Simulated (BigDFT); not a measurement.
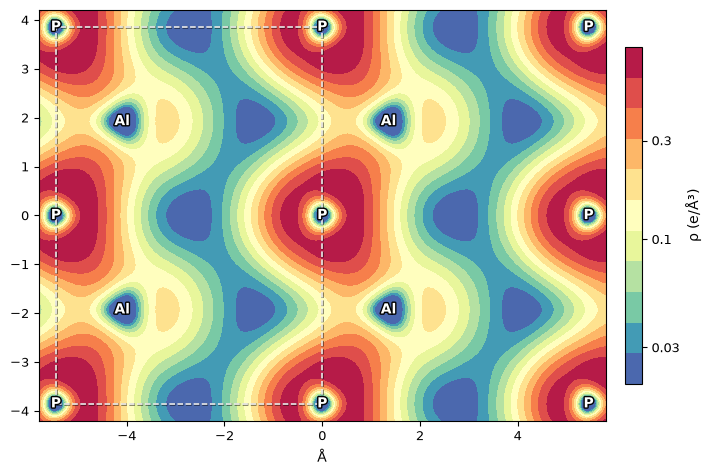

The picture shows: AlP. Valence charge density (pseudo) on the (101) plane of the conventional cell.

Space group F-43m; computed pressure about 2 GPa in this cell.

All numbers below come from Kohn-Sham DFT of a periodic cell, PBE, GTH-PBE (BigDFT).

In a pseudopotential calculation such maps are meaningful between the atoms, not at the nuclei.

The calculation's input:

```
dft:
  hgrids: [0.5203, 0.5203, 0.55]
  rmult: [10.0, 8.0]
  ixc: PBE
  gnrm_cv: 3.e-05
  ncong: 2
  idsx: 6
  itermax: 80
  nrepmax: 2
  norbv: 5
  nvirt: 2
  itermax_virt: 30
  gnrm_cv_virt: 0.001
  output_denspot: 22
kpt:
  method: mpgrid
  ngkpt: [6, 6, 4]
```

Launched as:

```sh
OMP_NUM_THREADS=1 bigdft
```

Below, planes, directions and counts refer to the conventional cell (a = 5.45 Å, b = 5.45 Å, c = 5.45 Å, α = 90.00°, β = 90.00°, γ = 90.00°).

> Interpret the plot.

- Atoms in the plane: P and Al.
- Al–P (2.36 Å): ρ is about 0.52 e/Å³ halfway.
- Between the atoms the lowest density in this plane is 0.02 e/Å³.

> Does the calculation give a band gap?

It is gapped, with a Kohn–Sham gap of 1.6 eV on the k-point mesh, an upper bound to the gap of this method.

The PBE single point behind this took 5.3 min of wall time on one thread of Intel Xeon at 2.8 GHz (Skylake/Cascade Lake). The host was shared, so the time is rough.
